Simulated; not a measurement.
# Neighbours in RbBr, shell by shell

RbBr in the cubic space group Fm3̄m; a = 7.017 Å. This is the relaxed structure, by PBE.

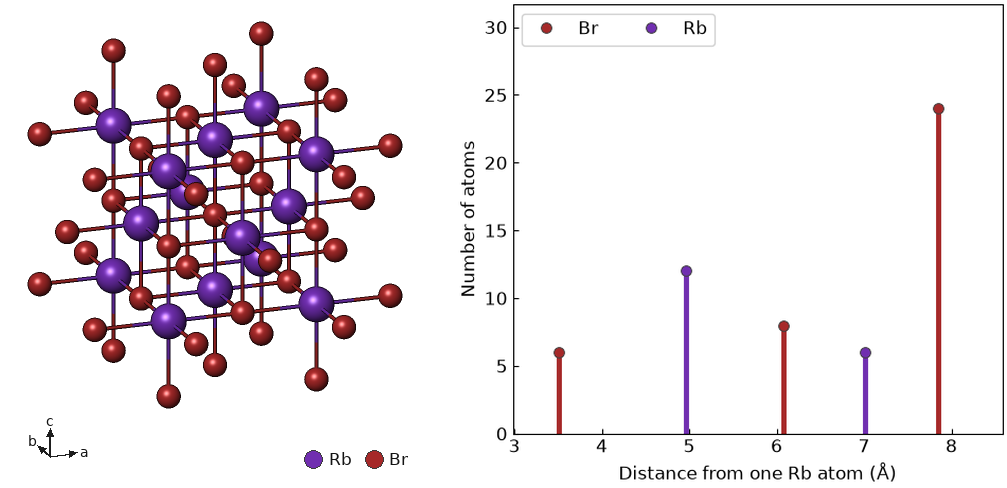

Counting outward from one Rb, the atoms come in shells: 6 Br at 3.51 Å, 12 Rb at 4.96 Å, 8 Br at 6.08 Å and 6 Rb at 7.02 Å. These are the distances at which a pair distribution function of the crystal peaks. The nearest other Rb atoms lie 4.96 Å away, 1.41 times as far as the first shell.

```
distance (Å)  element  atoms
       3.509       Br      6
       4.962       Rb     12
       6.077       Br      8
       7.017       Rb      6
       7.846       Br     24
```

Cost of the run (cell relaxation, PBE, RbBr, 2 atoms, k-mesh 8×8×8, cutoff 420 eV): 1.2 s of wall time on 4 threads of Arm Neoverse V2, shared host.
